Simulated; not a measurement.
**Al₃GaN₄: a line through a two-coordinate scan**

One line of a two-coordinate grid on Al₃GaN₄ (P-43m, No. 215; 8 atoms in the cell): equal engineering shear yz, xz and xy is varied, at equal normal strain along x, y and z = 2 %.

Computed with an electronic-structure code (DFT PBE, scalar-relativistic, plane waves, PAW, unless a step's input says otherwise).

16 further runs of the same task are left out: 16 set aside as unsound or not needed.

## 1. Starting point

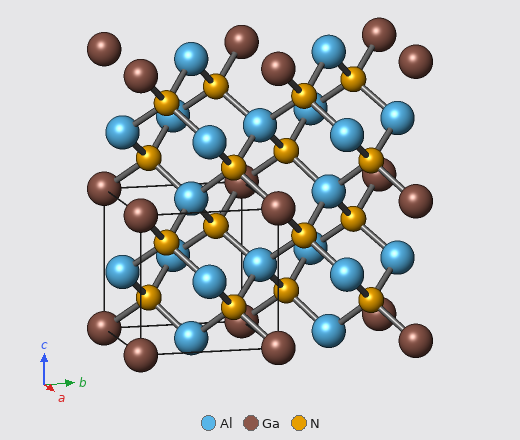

The starting structure, seen slightly off an axis (aluminium blue, gallium brown, nitrogen amber). 1×2×2 cells are drawn. Atoms on the faces are drawn again on the opposite ones.

Structure file:

```
CELL_PARAMETERS angstrom
4.43859 0.00000 0.00000
0.00000 4.43859 0.00000
0.00000 0.00000 4.43859
ATOMIC_POSITIONS crystal
Al 0.50000 0.50000 0.00000
Al 0.50000 0.00000 0.50000
Al 0.00000 0.50000 0.50000
Ga 0.00000 0.00000 0.00000
N 0.74405 0.74405 0.25595
N 0.74405 0.25595 0.74405
N 0.25595 0.74405 0.74405
N 0.25595 0.25595 0.25595
```

It goes back to an entry of the Materials Project, which need not be the stable form.

This cell was relaxed beforehand with the same method: volume 10.93 Å³/atom, gap on the mesh 3.31 eV.

## 2. The scan

The energy is mapped over two homogeneous strains (x along [1 0 0], y along [0 1 0], z along [0 0 1] of the conventional cell).

First coordinate, equal engineering shear yz, xz and xy: 7 values from −11.0 %. Second coordinate, equal normal strain along x, y and z: 7 values from −3 to 3 %.

Nothing else is relaxed (fractional coordinates fixed). Energies count from the relaxed crystal. Points are written as (first, second).

## 3. The run at (−11.0 %, 2 %)

File input.yaml:

```yaml
crystal:
  lattice:
    - [4.5273574075, -0.2441222131, -0.2441222131]
    - [-0.2441222131, 4.5273574075, -0.2441222131]
    - [-0.2441222131, -0.2441222131, 4.5273574075]
  atoms:
    - { symbol: Al, position: [0.5, 0.5, 0.0] }
    - { symbol: Al, position: [0.5, 0.0, 0.5] }
    - { symbol: Al, position: [0.0, 0.5, 0.5] }
    - { symbol: Ga, position: [0.0, 0.0, 0.0] }
    - { symbol: "N", position: [0.7440500565, 0.7440500565, 0.2559499435] }
    - { symbol: "N", position: [0.7440500565, 0.2559499435, 0.7440500565] }
    - { symbol: "N", position: [0.2559499435, 0.7440500565, 0.7440500565] }
    - { symbol: "N", position: [0.2559499435, 0.2559499435, 0.2559499435] }
basis:
  ecutwfc: 520.0
kpoints:
  mp_grid: { grid: [6, 6, 6] }
hamiltonian:
  xc: pbe
scf:
  occupations: { method: gaussian, width: 0.05 }
output:
  forces: true
  stress: true
  eigenvalues: true
```

Launch:

```bash
dft run input.yaml --threads 2 --pin off --max-ram 4096MiB --backend cpu --events-out ev --progress --plain --runs-dir out
```

Log, cut to the lines that bear on the results:

```text
Warning: RAYON_NUM_THREADS=2 ignored (pool sized by the plan → 2); use --threads N
[...]
Pseudopotentials: kind: paw
Pseudopotential: Al, paw, valence charge 3, recommended cutoff 420 eV (normal), Al.paw
Pseudopotential: Ga, paw, valence charge 13, recommended cutoff 420 eV (normal), Ga.paw
Pseudopotential: N, paw, valence charge 5, recommended cutoff 420 eV (normal), N.paw
Functional definition: PBE
[...]
Crystal: 8 atoms, lattice volume = 91.959 Å³
Basis set: ecut = 520 eV, 2475 PW (Γ), exchange–correlation on 72×72×72 points (8 copies of the dense FFT grid, shifted against one another)
Bands: 29, of which v1, the nominal top of the filled ones, is band 21 counted from 1 (20 counted from 0)
Symmetry: 6 space group operations
Space group: R3m (ITA 160), of the structure as read, at distance tolerance 4.5e-5 Å
k-points: 32 of 216 (time reversal used)
[...]
SCF iter   1: F=—  HF=-6938.386864 eV  |F-HF|=—  |Δ(HF+E_count)|=         —  Δρ=1.79e-3  dr2=1.58e-3  ethr=1.77e-3  ⟨swp⟩=6.9  Hψ=4712  notcnv=0  defer=4
[...]
SCF iter   6: F=-6938.387427 eV  HF=-6938.387427 eV  |F-HF|=1.14e-7  |Δ(HF+E_count)|=   3.15e-8  Δρ=1.01e-5  dr2=7.62e-8  ethr=2.38e-10  ⟨swp⟩=8.1  Hψ=3982  notcnv=0
[...]
SCF converged after 6 iterations
Free energy (F): -6938.387427 eV
[...]
E sigma→0 (E₀):  -6938.387427 eV
Fermi energy:    8.182077 eV
[...]
--- Forces (eV/Å), atoms counted from 1 ---
  atom   1  Al    -1.35320960    -1.35320960    -1.59078471
  atom   2  Al    -1.35320960    -1.59078471    -1.35320960
  atom   3  Al    -1.59078471    -1.35320960    -1.35320960
  atom   4  Ga    -1.44421894    -1.44421894    -1.44421894
  atom   5  N      1.40643184     1.40643184     1.61623116
  atom   6  N      1.40643184     1.61623116     1.40643184
  atom   7  N      1.61623116     1.40643184     1.40643184
  atom   8  N      1.31239010     1.31239010     1.31239010
[...]
--- Stress (GPa, compression-positive) ---
       -1.370495      22.413286      22.413286
       22.413286      -1.370495      22.413286
       22.413286      22.413286      -1.370495
  P = ⅓ Tr σ = -1.3705 GPa (-13.705 kbar)
--- Band table (eV; the first three rows and the last of 32) ---
  k-point 0: bands = ["-8.0226", "-6.9817", "-6.4502", "-6.4502", "-6.0364", "-6.0364", "-5.0861", "-5.0861", "-4.6474", "1.4017", "2.2184", "2.2184", "4.3348", "4.3348", "4.3594", "5.7074", "5.7074", "5.7093", "6.6680", "6.6680", "7.0774", "9.2867", "9.9187", "9.9187", "9.9928", [...]
[...]
```

Run time: 8.7 s. Hardware: 2 threads of Intel Xeon at 2.50GHz (Skylake/Cascade Lake), shared host; peak memory 0.42 GiB.

That is 271 meV/atom from the zero.

## 4. Variant: ecutwfc 450 eV, mp_grid.shift [0.5, 0.5, 0.5]

Edit input.yaml of step 3 so:

```diff
@@ -15,5 +15,5 @@
 basis:
-  ecutwfc: 520.0
+  ecutwfc: "450 eV"
 kpoints:
-  mp_grid: { grid: [6, 6, 6] }
+  mp_grid: { grid: [6, 6, 6], shift: [0.5, 0.5, 0.5] }
 hamiltonian:
@@ -24,3 +24,3 @@
   forces: true
+  eigenvalues: true
   stress: true
-  eigenvalues: true
```

Launch:

```bash
dft run input.yaml --threads 2 --pin off --max-ram 4096MiB --backend cpu --events-out ev --progress --plain --runs-dir out
```

Log:

```text
Warning: RAYON_NUM_THREADS=2 ignored (pool sized by the plan → 2); use --threads N
Engine: dft, x86_64-unknown-linux-gnu
Pseudopotentials: kind: paw
Pseudopotential: Al, paw, valence charge 3, recommended cutoff 420 eV (normal), Al.paw
Pseudopotential: Ga, paw, valence charge 13, recommended cutoff 420 eV (normal), Ga.paw
Pseudopotential: N, paw, valence charge 5, recommended cutoff 420 eV (normal), N.paw
Functional definition: PBE
  parameter kappa = 0.804
  parameter beta = 0.06672455060314922
  exchange = pbe_x(kappa = kappa, mu = beta*pi^2/3)
  correlation = pbe_c(beta = beta)
Crystal: 8 atoms, lattice volume = 91.959 Å³
Basis set: ecut = 450 eV, 2007 PW (Γ), exchange–correlation on 64×64×64 points (8 copies of the dense FFT grid, shifted against one another)
Bands: 29, of which v1, the nominal top of the filled ones, is band 21 counted from 1 (20 counted from 0)
Symmetry: 6 space group operations
Space group: R3m (ITA 160), of the structure as read, at distance tolerance 4.5e-5 Å
k-points: 28 of 216 (time reversal used)
Non-local potential: Al, projectors of the file, l = 0: 2, l = 1: 2, l = 2: 1
Non-local potential: Ga, projectors of the file, l = 0: 2, l = 1: 2, l = 2: 3, l = 3: 1
Non-local potential: N, projectors of the file, l = 0: 2, l = 1: 2, l = 2: 1
PAW form: soft (Blöchl's): semilocal exchange-correlation on the pseudo side does not see the compensation charge
PAW one-centre angular grid: Al, 110 points (default); XC on 64 Gauss nodes
PAW one-centre angular grid: Ga, 590 points (default); XC on 64 Gauss nodes
PAW one-centre angular grid: N, 110 points (default); XC on 64 Gauss nodes
Initial density: superposition of atomic densities (neutral atoms: chi_scale 0, normalization atom), corrected by the library's trained network
Initial wavefunctions: pseudopotential atomic-orbital guess
Functional: x = pbe(κ = 0.804, μ = 0.2195149727645171), c = pbe(β = 0.06672455060314922)
SCF iter   1: F=—  HF=-6938.381767 eV  |F-HF|=—  |Δ(HF+E_count)|=         —  Δρ=1.75e-3  dr2=1.57e-3  ethr=1.77e-3  ⟨swp⟩=6.8  Hψ=4070  notcnv=0
preconditioner: auto → Resta (q_TF=auto, 2.394 Å⁻¹)  ε∞=4.2  [insulator: Δε(μ)=2.700 eV  Ē_g=14.032 eV  σ=0.050 eV  W_gap=1.00  n_scr=24 (ndim 8)  ℏωp=25.1 eV  f_vac=0.000  D(μ)=0.00/eV (n_scr^D=0)  ε∞_Penn≈4.2]
SCF iter   2: F=—  HF=-6938.382186 eV  |F-HF|=—  |Δ(HF+E_count)|=   4.20e-4  Δρ=8.79e-4  dr2=4.15e-4  ethr=3.74e-6  ⟨swp⟩=2.0  Hψ=1580  notcnv=0  defer=2
SCF iter   3: F=—  HF=-6938.382342 eV  |F-HF|=—  |Δ(HF+E_count)|=   1.55e-4  Δρ=2.21e-4  dr2=4.13e-5  ethr=9.89e-7  ⟨swp⟩=3.0  Hψ=1446  notcnv=0
automatic band count: iteration 3 solves 28 bands in place of 29: the levels show a gap, and the empty bands left out lie too high to hold charge; the band table lists the bands solved (type scf.n_extra_bands for more)
SCF iter   4: F=—  HF=-6938.382482 eV  |F-HF|=—  |Δ(HF+E_count)|=   1.41e-4  Δρ=5.93e-5  dr2=2.98e-6  ethr=9.84e-8  ⟨swp⟩=2.0  Hψ=1290  notcnv=0
SCF iter   5: F=—  HF=-6938.382483 eV  |F-HF|=—  |Δ(HF+E_count)|=   7.15e-7  Δρ=2.94e-5  dr2=6.18e-7  ethr=7.10e-9  ⟨swp⟩=2.0  Hψ=1288  notcnv=0
SCF iter   6: F=-6938.382483 eV  HF=-6938.382483 eV  |F-HF|=9.26e-8  |Δ(HF+E_count)|=   4.79e-8  Δρ=9.71e-6  dr2=9.12e-8  ethr=2.38e-10  ⟨swp⟩=6.6  Hψ=3495  notcnv=0
SCF 1 converged in 6 iterations: F = -6938.382483 eV  dr2 = 9.12e-8
SCF converged after 6 iterations
Free energy (F): -6938.382483 eV
Harris-Foulkes:  -6938.382483 eV  (|F-HF|=9.26e-8)
Internal energy: -6938.382483 eV  (E = F + TS)
E sigma→0 (E₀):  -6938.382483 eV
Fermi energy:    8.391858 eV
--- Per-component energies (eV) ---
  E_band       = -3.691828
  E_kinetic    = 715.913760
  E_local      = -3155.479772  (includes V_loc(G=0)·N_el)
  E_nonlocal   = 640.728420
  E_hartree    = 1377.479362
  E_xc         = -431.072309
  E_vxc        = -453.692769  (∫ρ·V_xc dr)
  E_paw        = -3904.832816  (= ΣΔE_a)
  E_vpaw       = -506.124189  (= ΣTr[D̂ρ^β])
  E_aug_tail   = 0.000126  (compensation charges beyond the density's cutoff)
  E_ewald      = -2181.119254
  E_smearing   = -0.000000  (= −TS)
  E_closure    = -0.000000  (closes the sum)
  Σ components = -6938.382483   (vs F -6938.382483, Δ=0.00e0)
--- Forces (eV/Å), atoms counted from 1 ---
  atom   1  Al    -1.35335035    -1.35335035    -1.59089982
  atom   2  Al    -1.35335035    -1.59089982    -1.35335035
  atom   3  Al    -1.59089982    -1.35335035    -1.35335035
  atom   4  Ga    -1.44442177    -1.44442177    -1.44442177
  atom   5  N      1.40633473     1.40633473     1.61657528
  atom   6  N      1.40633473     1.61657528     1.40633473
  atom   7  N      1.61657528     1.40633473     1.40633473
  atom   8  N      1.31289375     1.31289375     1.31289375
  max |Σ_I F_I| component: 1.16e-4 eV/Å
--- Stress (GPa, compression-positive) ---
       -1.371070      22.415559      22.415559
       22.415559      -1.371070      22.415559
       22.415559      22.415559      -1.371070
  P = ⅓ Tr σ = -1.3711 GPa (-13.711 kbar)
--- Band table (eV; the first three rows and the last of 28) ---
  k-point 0: bands = ["-7.9213", "-6.9760", "-6.4670", "-6.4670", "-6.0324", "-6.0324", "-5.1364", "-5.1364", "-4.7286", "1.6338", "2.3881", "2.3881", "4.4561", "4.4561", "4.4606", "5.2231", "5.2987", "5.2987", "6.5107", "6.5895", "6.5895", "9.7388", "10.2870", "10.2870", "10.3443", "14.4319", "15.8381", "15.8381"]
  k-point 1: bands = ["-7.7123", "-6.9572", "-6.5370", "-6.4767", "-6.0311", "-6.0262", "-5.4140", "-5.1113", "-4.7836", "2.0202", "2.6185", "2.7781", "4.3208", "4.4512", "4.5139", "4.5628", "4.7385", "5.3581", "5.4628", "6.1824", "6.6883", "10.5662", "10.9829", "11.1435", "11.1597", "14.9931", "16.1514", "16.3649"]
  k-point 2: bands = ["-7.4799", "-6.9113", "-6.6439", "-6.4873", "-6.0297", "-6.0118", "-5.7293", "-5.0745", "-4.7623", "2.3657", "2.8298", "3.3024", "3.6091", "3.7816", "4.3174", "4.6049", "4.6210", "5.1917", "5.6287", "5.7166", "6.4959", "11.4776", "11.8436", "12.2985", "12.3176", "15.1472", "16.1529", "16.3808"]
  k-point 27: bands = ["-7.3299", "-6.8193", "-6.7691", "-6.0761", "-6.0117", "-6.0115", "-5.5020", "-5.4427", "-4.7179", "0.7285", "1.1757", "1.3247", "1.7890", "5.4236", "5.5457", "6.0211", "6.2312", "6.3891", "6.4673", "6.5952", "6.7348", "11.5652", "12.8572", "13.5062", "13.7287", "14.5782", "14.9528", "15.1345"]
```

It took 6.3 s on 2 threads of Intel Xeon at 2.50GHz (Skylake/Cascade Lake), shared host; peak memory 0.38 GiB.

| run | ending | energy change | pressure (GPa) | gap (eV) | force (eV/Å) | cycles | time |
| --- | --- | --- | --- | --- | --- | --- | --- |
| step 3 | converged | 0 | -1.4 | 2.21 | 2.56 | 6 | 8.7 s |
| variant | converged | +0.6 meV/atom | -1.4 | 2.69 | 2.56 | 6 | 6.3 s |

Changing the cutoff and k-point mesh moves the energy by +0.6 meV/atom, and the gap on the mesh goes from 2.21 to 2.69 eV. More than one kind of setting changed, and this run alone doesn't tell their shares apart. A gap read on a mesh depends on which points the mesh holds, and a coarse mesh shifts the density too.

## 5. Point (−7.3 %, 2 %)

Edit input.yaml of step 3 so:

```diff
@@ -2,5 +2,5 @@
   lattice:
-    - [4.5273574075, -0.2441222131, -0.2441222131]
-    - [-0.2441222131, 4.5273574075, -0.2441222131]
-    - [-0.2441222131, -0.2441222131, 4.5273574075]
+    - [4.5273574075, -0.1626741657, -0.1626741657]
+    - [-0.1626741657, 4.5273574075, -0.1626741657]
+    - [-0.1626741657, -0.1626741657, 4.5273574075]
   atoms:
@@ -26 +26,5 @@
   eigenvalues: true
+  write_density: true
+  write_potential: true
+  elf: true
+  volumetric_format: npy
```

Launch:

```bash
dft run input.yaml --threads 2 --pin off --max-ram 4096MiB --backend cpu --events-out ev --progress --plain --runs-dir out
```

Log, cut to the lines that bear on the results:

```text
[...]
SCF converged after 6 iterations
Free energy (F): -6939.552442 eV
[...]
E sigma→0 (E₀):  -6939.552442 eV
Fermi energy:    8.188516 eV
[...]
--- Forces (eV/Å), atoms counted from 1 ---
  atom   1  Al    -0.66467400    -0.66467400    -0.79362517
  atom   2  Al    -0.66467400    -0.79362517    -0.66467400
  atom   3  Al    -0.79362517    -0.66467400    -0.66467400
  atom   4  Ga    -0.71898584    -0.71898584    -0.71898584
  atom   5  N      0.69664547     0.69664547     0.81800914
  atom   6  N      0.69664547     0.81800914     0.69664547
  atom   7  N      0.81800914     0.69664547     0.69664547
  atom   8  N      0.63071971     0.63071971     0.63071971
[...]
--- Stress (GPa, compression-positive) ---
       -6.324739      13.816611      13.816611
       13.816611      -6.324739      13.816611
       13.816611      13.816611      -6.324739
  P = ⅓ Tr σ = -6.3247 GPa (-63.247 kbar)
--- Band table (eV; the first three rows and the last of 32) ---
  k-point 0: bands = ["-7.9766", "-6.8618", "-6.5191", "-6.5191", "-6.0542", "-6.0542", "-5.0790", "-5.0790", "-4.7956", "1.3432", "2.1437", "2.1437", "4.5030", "4.5030", "4.5159", "5.3721", "5.3765", "5.3765", "6.6462", "6.6462", "6.9719", "9.4051", "10.0027", "10.0027", "10.0863", [...]
[...]
```

Wall time 14 s (2 threads of Intel Xeon at 2.50GHz (Skylake/Cascade Lake), shared host); peak memory 0.43 GiB.

The maps below are laid out on this run's own conventional cell (a, b, c = 6.633, 6.633, 7.278 Å).

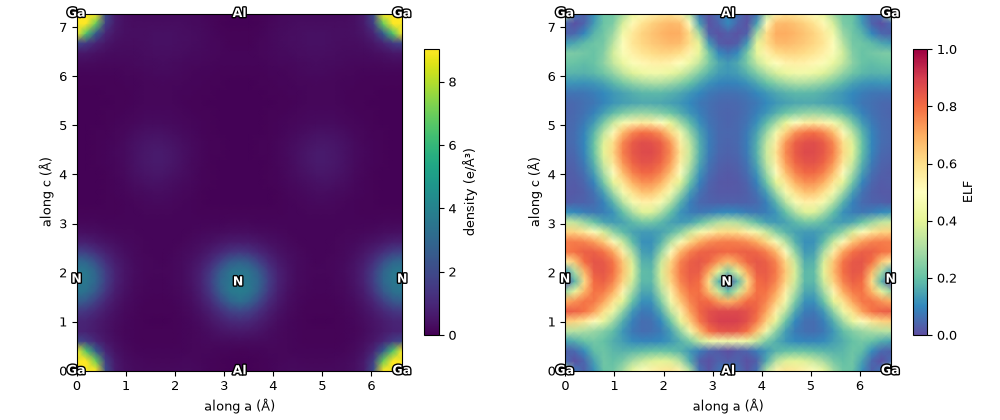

Density (left) and ELF (right) in a lattice plane of the grid's cell (edges 6.63 and 7.28 Å, at 0.000 of the third edge), which holds Al and Ga and N. Only atoms in the plane are labelled; the density scale stops at 9.03 e/Å³. Both are smooth fields of the valence electrons: close to the nuclei they are not physical.

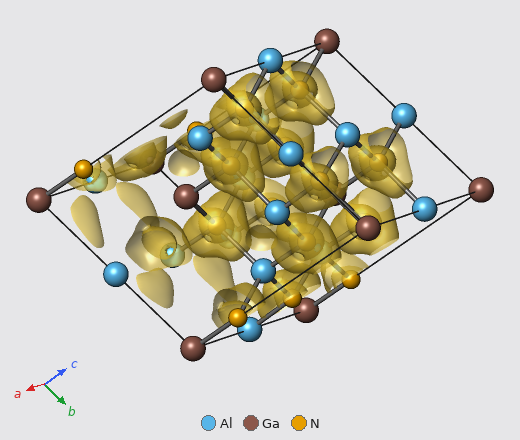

Surface of ELF = 0.77, drawn in one cell.

Outside the cores ELF peaks at 0.90 on the N–Al line, 0.8 Å from N; 0.83 in the shell around N, 0.6 Å from N; 0.83 on the N–Ga line, 0.7 Å from N.

That is 125 meV/atom from the zero.

## 6. Grid point (−3.7 %, 2 %)

Edit input.yaml of step 5 so:

```diff
@@ -2,5 +2,5 @@
   lattice:
-    - [4.5273574075, -0.1626741657, -0.1626741657]
-    - [-0.1626741657, 4.5273574075, -0.1626741657]
-    - [-0.1626741657, -0.1626741657, 4.5273574075]
+    - [4.5273574075, -0.0814480475, -0.0814480475]
+    - [-0.0814480475, 4.5273574075, -0.0814480475]
+    - [-0.0814480475, -0.0814480475, 4.5273574075]
   atoms:
@@ -26,5 +26 @@
   eigenvalues: true
-  write_density: true
-  write_potential: true
-  elf: true
-  volumetric_format: npy
```

Launch:

```bash
dft run input.yaml --threads 2 --pin off --max-ram 4096MiB --backend cpu --events-out ev --progress --plain --runs-dir out
```

Log, cut to the lines that bear on the results:

```text
[...]
SCF converged after 6 iterations
Free energy (F): -6940.183812 eV
[...]
E sigma→0 (E₀):  -6940.183812 eV
Fermi energy:    8.179717 eV
[...]
--- Forces (eV/Å), atoms counted from 1 ---
  atom   1  Al    -0.23908672    -0.23908672    -0.29100834
  atom   2  Al    -0.23908672    -0.29100834    -0.23908672
  atom   3  Al    -0.29100834    -0.23908672    -0.23908672
  atom   4  Ga    -0.26305099    -0.26305099    -0.26305099
  atom   5  N      0.25195265     0.25195265     0.30792027
  atom   6  N      0.25195265     0.30792027     0.25195265
  atom   7  N      0.30792027     0.25195265     0.25195265
  atom   8  N      0.22045704     0.22045704     0.22045704
[...]
--- Stress (GPa, compression-positive) ---
       -9.041658       6.472131       6.472131
        6.472131      -9.041658       6.472131
        6.472131       6.472131      -9.041658
  P = ⅓ Tr σ = -9.0417 GPa (-90.417 kbar)
--- Band table (eV; the first three rows and the last of 32) ---
  k-point 0: bands = ["-7.9548", "-6.7463", "-6.5817", "-6.5817", "-6.0666", "-6.0666", "-5.0565", "-5.0565", "-4.9190", "1.3133", "2.1039", "2.1039", "4.6820", "4.6820", "4.6849", "5.0947", "5.0972", "5.0972", "6.6616", "6.6616", "6.8505", "9.5089", "10.0674", "10.0674", "10.1275", [...]
[...]
```

Wall time 10 s (2 threads of Intel Xeon at 2.50GHz (Skylake/Cascade Lake), shared host); peak memory 0.42 GiB.

On the map this point reads 46 meV/atom.

## 7. Point (0.0 %, 2 %)

Edit input.yaml of step 6 so:

```diff
@@ -2,5 +2,5 @@
   lattice:
-    - [4.5273574075, -0.0814480475, -0.0814480475]
-    - [-0.0814480475, 4.5273574075, -0.0814480475]
-    - [-0.0814480475, -0.0814480475, 4.5273574075]
+    - [4.5273574075, 0.0, 0.0]
+    - [0.0, 4.5273574075, 0.0]
+    - [0.0, 0.0, 4.5273574075]
   atoms:
```

Launch:

```bash
dft run input.yaml --threads 2 --pin off --max-ram 4096MiB --backend cpu --events-out ev --progress --plain --runs-dir out
```

Log, cut to the lines that bear on the results:

```text
Warning: RAYON_NUM_THREADS=2 ignored (pool sized by the plan → 2); use --threads N
[...]
Pseudopotentials: kind: paw
Pseudopotential: Al, paw, valence charge 3, recommended cutoff 420 eV (normal), Al.paw
Pseudopotential: Ga, paw, valence charge 13, recommended cutoff 420 eV (normal), Ga.paw
Pseudopotential: N, paw, valence charge 5, recommended cutoff 420 eV (normal), N.paw
Functional definition: PBE
[...]
Crystal: 8 atoms, lattice volume = 92.797 Å³
Basis set: ecut = 520 eV, 2517 PW (Γ), exchange–correlation on 72×72×72 points (8 copies of the dense FFT grid, shifted against one another)
Bands: 29, of which v1, the nominal top of the filled ones, is band 21 counted from 1 (20 counted from 0)
Symmetry: 24 space group operations
Space group: P-43m (ITA 215), of the structure as read, at distance tolerance 4.5e-5 Å
k-points: 20 of 216 (time reversal used)
[...]
SCF converged after 6 iterations
Free energy (F): -6940.379219 eV
[...]
E sigma→0 (E₀):  -6940.379219 eV
Fermi energy:    8.134839 eV
[...]
--- Forces (eV/Å), atoms counted from 1 ---
  atom   1  Al    -0.00000000    -0.00000000    -0.00000000
  atom   2  Al    -0.00000000     0.00000000     0.00000000
  atom   3  Al    -0.00000000     0.00000000     0.00000000
  atom   4  Ga    -0.00000000     0.00000000     0.00000000
  atom   5  N     -0.00378031    -0.00378031     0.00378031
  atom   6  N     -0.00378031     0.00378031    -0.00378031
  atom   7  N      0.00378031    -0.00378031    -0.00378031
  atom   8  N      0.00378031     0.00378031     0.00378031
[...]
--- Stress (GPa, compression-positive) ---
       -9.888994      -0.000000       0.000000
        0.000000      -9.888994      -0.000000
       -0.000000      -0.000000      -9.888994
  P = ⅓ Tr σ = -9.8890 GPa (-98.890 kbar)
--- Band table (eV; the first three rows and the last of 20) ---
[... band rows left out ...]
[...]
```

Wall time 6 s (2 threads of Intel Xeon at 2.50GHz (Skylake/Cascade Lake), shared host); peak memory 0.39 GiB.

On the map this point reads 22 meV/atom.

(Continued in part 2 of 2.)
